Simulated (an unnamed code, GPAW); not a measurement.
## Optical response of a layer of MoSe2 (model structure)

Aim: how much light one layer of MoSe2 (model structure) absorbs, and at which energies. The structure is a model built here, which may or may not match a known phase. The cell is first relaxed with the unnamed code.

Main program and level: GPAW 26.7.0; DFT, revPBE, plane-wave PAW (GPAW data sets), scalar-relativistic, RPA, optical limit.

### 1. Set-up

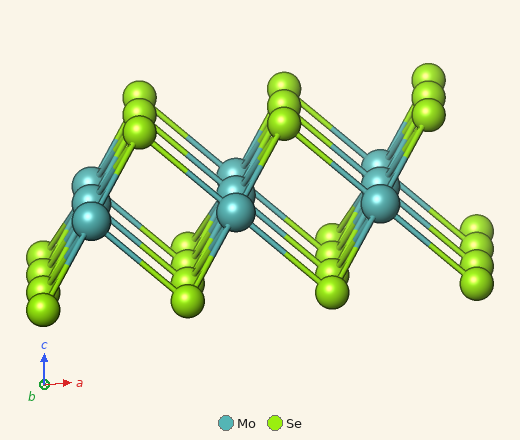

The cell as given, nearly edge on (molybdenum teal, selenium green). 3×3×1 cells are drawn. Bonds to atoms that aren't drawn are left out. Some periodic images of atoms are drawn too.

The cell holds 3 atoms: 1 Mo and 2 Se. Its edges and angles: a = 3.406 Å, b = 3.406 Å, c = 30.369 Å, α = 90.0°, β = 90.0°, γ = 60.0°. All S replaced by Se in a single layer of MoS2. Vacuum lies along c. The height across the vacuum is the one that the program set for its solve, not the one typed.

### 2. Relaxation

The structure was built or cut out here, so it is relaxed before any spectrum is computed.

This step: DFT, revPBE, plane-wave PAW, default files, scalar-relativistic, relaxation (unnamed code).

Input file input.yaml:

```yaml
crystal:
  lattice:
    - [3.4062115433, 0.0, 0.0]
    - [1.7031057716, 2.9498657272, 0.0]
    - [0.0, 0.0, 19.05749833]
  atoms:
    - { symbol: Mo, position: [0.3333333333, 0.3333333333, 0.5] }
    - { symbol: Se, position: [0.0, 0.0, 0.41383205] }
    - { symbol: Se, position: [0.6666666667, 0.6666666667, 0.58616795] }
  periodic: [true, true, false]
kpoints:
  mp_grid: { grid: [8, 8, 1] }
scf:
  occupations: { method: fermi_dirac, width: 0.05 }
hamiltonian:
  xc: revpbe
output:
  forces: true
  stress: true
  write_density: true
  write_potential: true
  elf: true
  volumetric_format: npy
relax:
  f_tol: 0.02
  max_steps: 50
  cell: {}
```

Started as:

```sh
$ dft run input.yaml --threads 1 --pin off --max-ram 4096MiB --backend cpu --events-out ev --progress --plain --runs-dir out
```

Numbers of over 12 decimals in the logs are rounded to 6 here.

The log of the run:

```text
Warning: crystal.periodic: the lattice vector that does not repeat stood 0.000° off the slab's normal, 19.057 Å along it as the deck builds it. The run solves the slab on a vector along the normal, 30.369 Å long, with every atom where it was (on the deck's vector they left 15.77 Å outside them, and the widest stretch free of ions among them is 1.64 Å). A fractional position that the run reports is one of the run's ce [...]
crystal.periodic: the lattice vector that does not repeat stood 0.000° off the slab's normal, 19.057 Å along it as the deck builds it. The run solves the slab on a vector along the normal, 30.369 Å long, with every atom where it was (on the deck's vector they left 15.77 Å outside them, and the widest stretch free of ions among them is 1.64 Å). A fractional position that the run reports is one of the run's cell, which [...]
Engine: dft, aarch64-unknown-linux-gnu
Pseudopotentials: kind: paw
Pseudopotential: Mo, paw, valence charge 14, recommended cutoff 420 eV (normal), Mo.paw
Pseudopotential: Se, paw, valence charge 16, recommended cutoff 420 eV (normal), Se.paw
Functional definition: revPBE
  parameter kappa = 1.245
  parameter beta = 0.066725
  exchange = pbe_x(kappa = kappa, mu = beta*pi^2/3)
  correlation = pbe_c(beta = beta)
Crystal: 3 atoms, lattice volume = 305.139 Å³
Basis set: ecut = 420 eV, 5957 PW (Γ), exchange–correlation on 48×48×432 points (8 copies of the dense FFT grid, shifted against one another)
Bands: 28, of which v1, the nominal top of the filled ones, is band 23 counted from 1 (22 counted from 0)
Symmetry: 12 space group operations
Space group: P-3m1 (ITA 164), of the structure as read, at distance tolerance 6.7e-5 Å
k-points: 10 of 64
Non-local potential: Mo, projectors of the file, l = 0: 3, l = 1: 2, l = 2: 2, l = 3: 1
Non-local potential: Se, projectors of the file, l = 0: 2, l = 1: 2, l = 2: 3, l = 3: 1
PAW form: soft (Blöchl's): semilocal exchange-correlation on the pseudo side does not see the compensation charge
PAW frozen core: Mo, regenerated for the run's functional, and the local potential with it (the file was generated under x = pbe(κ = 0.804, μ = 0.219515), c = pbe(β = 0.066725))
PAW frozen core: Se, regenerated for the run's functional, and the local potential with it (the file was generated under x = pbe(κ = 0.804, μ = 0.219515), c = pbe(β = 0.066725))
PAW one-centre angular grid: Mo, 590 points (default); XC on 64 Gauss nodes
PAW one-centre angular grid: Se, 590 points (default); XC on 64 Gauss nodes
Initial density: superposition of atomic densities (neutral atoms: chi_scale 0, normalization atom), corrected by the library's trained network
Initial wavefunctions: pseudopotential atomic-orbital guess
Functional: x = revpbe(κ = 1.245, μ = 0.219515), c = pbe(β = 0.066725)
SCF iter   1: F=—  HF=-15909.076039 eV  |F-HF|=—  |Δ(HF+E_count)|=         —  Δρ=3.24e-3  dr2=2.48e-2  ethr=1.77e-3  ⟨swp⟩=13.1  Hψ=1801  notcnv=0
preconditioner: auto → LDOS  [insulator: Δε(μ)=0.134 eV  Ē_g=8.023 eV  σ=0.050 eV  W_gap=0.54  n_scr=18 (ndim 8)  ℏωp=9.0 eV  f_vac=0.769  D(μ)=1.18/eV (n_scr^D=8)  ε∞_Penn≈2.3  β→1.0]
SCF iter   2: F=—  HF=-15909.073584 eV  |F-HF|=—  |Δ(HF+E_count)|=   2.46e-3  Δρ=1.83e-3  dr2=1.22e-2  ethr=5.40e-5  ⟨swp⟩=3.4  Hψ=772  notcnv=0
SCF iter   3: F=—  HF=-15909.071252 eV  |F-HF|=—  |Δ(HF+E_count)|=   2.33e-3  Δρ=2.55e-4  dr2=2.52e-4  ethr=2.65e-5  ⟨swp⟩=3.2  Hψ=508  notcnv=0
SCF iter   4: F=—  HF=-15909.071218 eV  |F-HF|=—  |Δ(HF+E_count)|=   3.41e-5  Δρ=8.59e-5  dr2=2.49e-5  ethr=5.48e-7  ⟨swp⟩=3.9  Hψ=637  notcnv=0
SCF iter   5: F=—  HF=-15909.071196 eV  |F-HF|=—  |Δ(HF+E_count)|=   2.25e-5  Δρ=2.12e-5  dr2=2.16e-6  ethr=5.42e-8  ⟨swp⟩=2.9  Hψ=477  notcnv=0
SCF iter   6: F=—  HF=-15909.071196 eV  |F-HF|=—  |Δ(HF+E_count)|=   2.54e-7  Δρ=5.27e-6  dr2=1.59e-7  ethr=4.70e-9  ⟨swp⟩=3.4  Hψ=620  notcnv=0
SCF iter   7: F=-15909.071196 eV  HF=-15909.071196 eV  |F-HF|=1.69e-8  |Δ(HF+E_count)|=   8.91e-9  Δρ=1.79e-6  dr2=1.36e-8  ethr=2.17e-10  ⟨swp⟩=15.0  Hψ=2454  notcnv=0
SCF 1 converged in 7 iterations: F = -15909.071196 eV  dr2 = 1.36e-8
  greatest PAW one-centre occupation: 1.000 electrons in one spin orbital (limit 2), on the Se atom at site 2 (counted from 0), in its partial waves of l = 2
relax step   1: F+E_penalty+E_count = -15909.07119604 eV  Δ(F+E_penalty+E_count) = +0.000e0 eV  max|allowed force component| = 3.171e-1 eV/Å  Δτ_max = 0.0000 Å  P = -0.817 N/m  Ω = 305.139 Å³  fix = [c, alpha, beta]  reactions: c -0.000 N/m  (7 SCF iters, dr2 threshold 1.00e-7 eV, accepted)
Crystal: 3 atoms, lattice volume = 293.433 Å³
Basis set: ecut = 420 eV, 5801 PW (Γ), exchange–correlation on 48×48×432 points (8 copies of the dense FFT grid, shifted against one another)
Initial density: handed on by an earlier stage of this run
Initial wavefunctions: those handed on with the density
iter 1 solved again at ethr=3.48e-5 eV; its pass at ethr=3.10e-3 eV (dr2=1.60e-2 eV) is discarded
SCF iter   1: F=—  HF=-15909.103616 eV  |F-HF|=—  |Δ(HF+E_count)|=         —  Δρ=2.63e-3  dr2=1.63e-2  ethr=3.48e-5  ⟨swp⟩=3.1  Hψ=2103  notcnv=0
preconditioner: auto → LDOS  [metal: Δε(μ)=0.040 eV  Ē_g=7.990 eV  σ=0.050 eV  W_gap=0.20  n_scr=18 (ndim 8)  ℏωp=9.2 eV  f_vac=0.763  D(μ)=2.22/eV (n_scr^D=10)  β→1.0]
SCF iter   2: F=—  HF=-15909.102008 eV  |F-HF|=—  |Δ(HF+E_count)|=   1.61e-3  Δρ=1.27e-3  dr2=3.95e-3  ethr=3.48e-5  ⟨swp⟩=3.5  Hψ=665  notcnv=0
SCF iter   3: F=—  HF=-15909.100975 eV  |F-HF|=—  |Δ(HF+E_count)|=   1.03e-3  Δρ=2.60e-4  dr2=2.38e-4  ethr=8.59e-6  ⟨swp⟩=3.3  Hψ=686  notcnv=0
SCF iter   4: F=—  HF=-15909.100923 eV  |F-HF|=—  |Δ(HF+E_count)|=   5.21e-5  Δρ=5.86e-5  dr2=8.96e-6  ethr=5.17e-7  ⟨swp⟩=3.8  Hψ=605  notcnv=0
SCF iter   5: F=—  HF=-15909.100932 eV  |F-HF|=—  |Δ(HF+E_count)|=   9.37e-6  Δρ=1.89e-5  dr2=7.99e-7  ethr=1.95e-8  ⟨swp⟩=3.6  Hψ=653  notcnv=0
SCF iter   6: F=-15909.100934 eV  HF=-15909.100933 eV  |F-HF|=8.88e-8  |Δ(HF+E_count)|=   1.41e-6  Δρ=3.92e-6  dr2=4.18e-8  ethr=6.52e-10  ⟨swp⟩=15.1  Hψ=2609  notcnv=0
SCF 2 converged in 6 iterations: F = -15909.100934 eV  dr2 = 4.18e-8
relax step   2: F+E_penalty+E_count = -15909.10093355 eV  Δ(F+E_penalty+E_count) = -2.974e-2 eV  max|allowed force component| = 3.119e-1 eV/Å  Δτ_max = 0.0860 Å  P = -1.406 N/m  Ω = 293.433 Å³  energy of the carried Pulay correction = +3.218e-4 eV  fix = [c, alpha, beta]  reactions: c -0.000 N/m  (6 SCF iters, dr2 threshold 3.00e-7 eV, accepted)
Crystal: 3 atoms, lattice volume = 290.686 Å³
Basis set: ecut = 420 eV, 5777 PW (Γ), exchange–correlation on 48×48×432 points (8 copies of the dense FFT grid, shifted against one another)
iter 1 solved again at ethr=9.27e-6 eV; its pass at ethr=3.10e-3 eV (dr2=4.26e-3 eV) is discarded
SCF iter   1: F=—  HF=-15909.111348 eV  |F-HF|=—  |Δ(HF+E_count)|=         —  Δρ=6.77e-4  dr2=4.30e-3  ethr=9.27e-6  ⟨swp⟩=3.7  Hψ=1769  notcnv=0
preconditioner: auto → LDOS  [metal: Δε(μ)=0.067 eV  Ē_g=8.059 eV  σ=0.050 eV  W_gap=0.32  n_scr=18 (ndim 8)  ℏωp=9.2 eV  f_vac=0.764  D(μ)=2.04/eV (n_scr^D=10)  β→1.0]
SCF iter   2: F=—  HF=-15909.110878 eV  |F-HF|=—  |Δ(HF+E_count)|=   4.70e-4  Δρ=2.91e-4  dr2=3.46e-4  ethr=9.27e-6  ⟨swp⟩=2.3  Hψ=363  notcnv=0
SCF iter   3: F=—  HF=-15909.110907 eV  |F-HF|=—  |Δ(HF+E_count)|=   2.87e-5  Δρ=4.90e-5  dr2=1.33e-5  ethr=7.51e-7  ⟨swp⟩=3.1  Hψ=445  notcnv=0
SCF iter   4: F=—  HF=-15909.110890 eV  |F-HF|=—  |Δ(HF+E_count)|=   1.65e-5  Δρ=1.28e-5  dr2=3.21e-7  ethr=2.90e-8  ⟨swp⟩=3.5  Hψ=521  notcnv=0
SCF iter   5: F=-15909.110891 eV  HF=-15909.110891 eV  |F-HF|=5.61e-8  |Δ(HF+E_count)|=   3.62e-7  Δρ=2.67e-6  dr2=3.55e-8  ethr=6.52e-10  ⟨swp⟩=15.1  Hψ=2592  notcnv=0
SCF 3 converged in 5 iterations: F = -15909.110891 eV  dr2 = 3.55e-8
relax step   3: F+E_penalty+E_count = -15909.11089087 eV  Δ(F+E_penalty+E_count) = -9.957e-3 eV  max|allowed force component| = 5.230e-2 eV/Å  Δτ_max = 0.0135 Å  P = -0.331 N/m  Ω = 290.686 Å³  energy of the carried Pulay correction = +3.991e-4 eV  fix = [c, alpha, beta]  reactions: c -0.000 N/m  (5 SCF iters, dr2 threshold 3.00e-7 eV, accepted)
[...]
relax step   4: F+E_penalty+E_count = -15909.11140531 eV  Δ(F+E_penalty+E_count) = -5.144e-4 eV  max|allowed force component| = 5.487e-4 eV/Å  Δτ_max = 0.0001 Å  P = +0.022 N/m  Ω = 289.187 Å³  energy of the carried Pulay correction = +4.417e-4 eV  fix = [c, alpha, beta]  reactions: c +0.000 N/m  (4 SCF iters, dr2 threshold 1.71e-7 eV, accepted)
Initial wavefunctions: pseudopotential atomic-orbital guess (no wavefunctions were taken with the density)
iter 1 solved again at ethr=1.29e-7 eV; its pass at ethr=3.10e-3 eV (dr2=5.92e-5 eV) is discarded
SCF iter   1: F=—  HF=-15909.110974 eV  |F-HF|=—  |Δ(HF+E_count)|=         —  Δρ=3.46e-5  dr2=5.42e-7  ethr=1.29e-7  ⟨swp⟩=6.7  Hψ=2998  notcnv=0
preconditioner: auto → LDOS  [metal: Δε(μ)=0.051 eV  Ē_g=8.090 eV  σ=0.050 eV  W_gap=0.25  n_scr=18 (ndim 8)  ℏωp=9.3 eV  f_vac=0.764  D(μ)=2.11/eV (n_scr^D=10)  β→1.0]
SCF iter   2: F=—  HF=-15909.110962 eV  |F-HF|=—  |Δ(HF+E_count)|=   1.18e-5  Δρ=5.66e-6  dr2=7.15e-8  ethr=1.18e-9  ⟨swp⟩=3.9  Hψ=703  notcnv=0
SCF iter   3: F=—  HF=-15909.110962 eV  |F-HF|=—  |Δ(HF+E_count)|=   7.29e-8  Δρ=1.84e-6  dr2=1.02e-8  ethr=1.55e-10  ⟨swp⟩=3.2  Hψ=639  notcnv=0
SCF iter   4: F=—  HF=-15909.110962 eV  |F-HF|=—  |Δ(HF+E_count)|=   1.34e-9  Δρ=4.63e-7  dr2=4.51e-10  ethr=2.21e-11  ⟨swp⟩=3.5  Hψ=620  notcnv=0
SCF iter   5: F=—  HF=-15909.110962 eV  |F-HF|=—  |Δ(HF+E_count)|=   1.90e-9  Δρ=1.30e-7  dr2=4.25e-11  ethr=1.00e-12  ⟨swp⟩=3.1  Hψ=604  notcnv=0
SCF iter   6: F=-15909.110962 eV  HF=-15909.110962 eV  |F-HF|=1.35e-10  |Δ(HF+E_count)|=  7.71e-10  Δρ=3.65e-8  dr2=3.93e-12  ethr=1.00e-12  ⟨swp⟩=14.7  Hψ=2052  notcnv=0
SCF 5 converged in 6 iterations: F = -15909.110962 eV  dr2 = 3.93e-12
relax step   5: F+E_penalty+E_count = -15909.11096195 eV  Δ(F+E_penalty+E_count) = +4.434e-4 eV  max|allowed force component| = 8.157e-4 eV/Å  Δτ_max = 0.0000 Å  P = +0.023 N/m  Ω = 289.187 Å³  fix = [c, alpha, beta]  reactions: c +0.000 N/m  stress off target by 2.28e-2 N/m on what of the cell is left free  SCF on the basis re-selected at this cell (its energy is not comparable with the rows above)  (6 SCF iters)
basis re-selected at this cell: Δ(F+E_penalty+E_count) = +4.434e-4 eV, ΔP = +0.001 N/m vs the last step (what re-selecting the basis moved, of the pressure what is left beyond the Pulay correction that the steps carried, after the strain that the cell walked since its last selection, with what the two solves' SCF thresholds leave and, on support functions, any second-order correction that the steps lacked; it is no m [...]
SCF converged after 6 iterations
Free energy (F): -15909.110962 eV
Harris-Foulkes:  -15909.110962 eV  (|F-HF|=1.35e-10)
Internal energy: -15909.094515 eV  (E = F + TS)
E sigma→0 (E₀):  -15909.102738 eV
Entropy (-TS):   -0.016447 eV (-5.482 meV/atom)
Fermi energy:    -4.470572 eV
--- Per-component energies (eV) ---
  E_band       = -1607.612912
  E_kinetic    = 676.300786
  E_local      = -123245.154579  (includes V_loc(G=0)·N_el)
  E_nonlocal   = -1050.428104
  E_hartree    = 61069.857215
  E_xc         = -391.661777
  E_vxc        = -424.388986  (∫ρ·V_xc dr)
  E_paw        = -7037.067877  (= ΣΔE_a)
  E_vpaw       = 296.344689  (= ΣTr[D̂ρ^β])
  E_aug_tail   = -0.001109  (compensation charges beyond the density's cutoff)
  E_ewald      = 54069.521378
  E_core_change = -0.460447  (= ΣΔE_core)
  E_smearing   = -0.016447  (= −TS)
  E_closure    = 0.000000  (closes the sum)
  Σ components = -15909.110962   (vs F -15909.110962, Δ=0.00e0)
--- Forces (eV/Å), atoms counted from 1 ---
  atom   1  Mo     0.00000000     0.00000000     0.00000000
  atom   2  Se     0.00000000    -0.00000000    -0.00081574
  atom   3  Se    -0.00000000     0.00000000     0.00081574
  max |Σ_I F_I| component: 2.31e-18 eV/Å
--- 2D stress c σ (N/m, compression-positive) ---
        0.022841       0.000000       0.000000
        0.000000       0.022841       0.000000
        0.000000       0.000000       0.000000
  P = ½ c Tr σ = 0.0228 N/m
--- Band table (eV; the first three rows and the last of 10) ---
  k-point 0: bands = [... 19 lower, -7.3747, -5.6107, -5.2533, -5.2533, -4.0925, -4.0925, -1.3232, -1.3232, ... 1 higher]
  k-point 1: bands = [... 19 lower, -6.8284, -6.2666, -5.6995, -5.5417, -4.1986, -3.7585, -2.1774, -1.4675, ... 1 higher]
  k-point 2: bands = [... 19 lower, -7.4792, -6.7579, -5.9928, -5.9092, -4.0669, -3.6123, -2.3795, -1.5273, ... 1 higher]
  k-point 9: bands = [... 19 lower, -8.3253, -8.3229, -7.6818, -4.6111, -3.8578, -3.4952, -2.1624, -1.2315, ... 1 higher]
  the weakly bound empty levels are not read free of the cell's end (no_gap_told)
--- Relaxed structure (4 steps of the walk, 4 accepted, 1 SCFs on fresh bases) ---
  F+E_penalty+E_count = -15909.11096195 eV   max|allowed force component| = 8.157e-4 eV/Å   (the final SCF, on the basis selected at the relaxed cell)
  cell:  # Å, volume = 289.1870 Å³
    - [3.315979, 2.810284278373036e-11, 0]
    - [1.657990, 2.871722, 0]
    - [0, 0, 30.368582]
  atoms:
    - { symbol: Mo, position: [0.333333, 0.333333, 0.313770] }
    - { symbol: Se, position: [-1.3675603547841185e-18, 0, 0.257303] }
    - { symbol: Se, position: [0.666667, 0.666667, 0.370237] }
```

The job ended after 27 s (1 thread of Arm Neoverse V1, shared host; peak memory 0.5 GiB).

With the open boundary the program solves in a cell lengthened to 30.4 Å along the normal; volumes below are of that cell.

The steps of the relaxation:

```csv
step,energy less that of the first step (eV),largest force component (eV/Å),volume (Å³)
1,0.0000,0.3171,305.14
2,-0.0297,0.3119,293.43
3,-0.0397,0.0523,290.69
4,-0.0402,0.0005,289.19
5*,-0.0398,0.0008,289.19
```

Relaxation steps marked * repeat the geometry before them on a plane-wave basis chosen anew for their cell, so energy and pressure can jump there.

The run keeps the 12 symmetry operations that it works with, so distortions that break them were not tested.

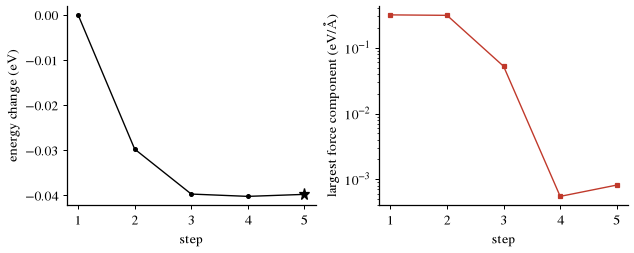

Energy and largest force along the relaxation. Stars mark steps on a basis chosen anew.

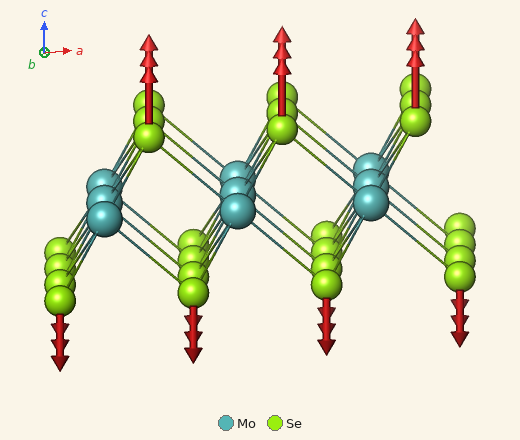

Displacements in the relaxation, exaggerated, measured against the changing cell; the longest in the cell stands for 0.07 Å. Bonds to atoms that aren't drawn are left out. 3×3×1 cells are drawn. Some periodic images of atoms are drawn too.

```csv
cell as run,before,after,change
a (Å),3.406,3.316,-2.6 %
b (Å),3.406,3.316,-2.6 %
```

The atoms that moved most (Å, along periodic axes as changes of fractional coordinates times the final cell, across vacuum about the mean position):

```csv
atom,dx,dy,dz,length
Se2,0.000,0.000,-0.073,0.073
Se3,0.000,0.000,0.073,0.073
```

The relaxed structure:

```cif
data_structure
_symmetry_space_group_name_H-M 'P 1'
_symmetry_Int_Tables_number 1
_cell_length_a 3.3160
_cell_length_b 3.3160
_cell_length_c 30.3686
_cell_angle_alpha 90.000
_cell_angle_beta 90.000
_cell_angle_gamma 60.000
_cell_volume 289.19
loop_
_atom_site_label
_atom_site_type_symbol
_atom_site_fract_x
_atom_site_fract_y
_atom_site_fract_z
_atom_site_occupancy
Mo1 Mo 0.33333 0.33333 0.31377 1
Se2 Se 0.00000 0.00000 0.25730 1
Se3 Se 0.66667 0.66667 0.37024 1
```

The relaxation ends with a largest force component of 8.2e-4 eV/Å.

(Continued in part 2 of 2.)

[Machine, clock and banner lines and Python warnings are left out of the logs.]

[Logs are printed without paths, hosts, clocks, repeated set-up lines and the standing remarks that a program may print on its own settings, such as how far it seeks lower states.]

[Hosts, paths, dates, database ids (printed as entryN), source tags and the programs' standing remarks are cut or masked in the printed files.]
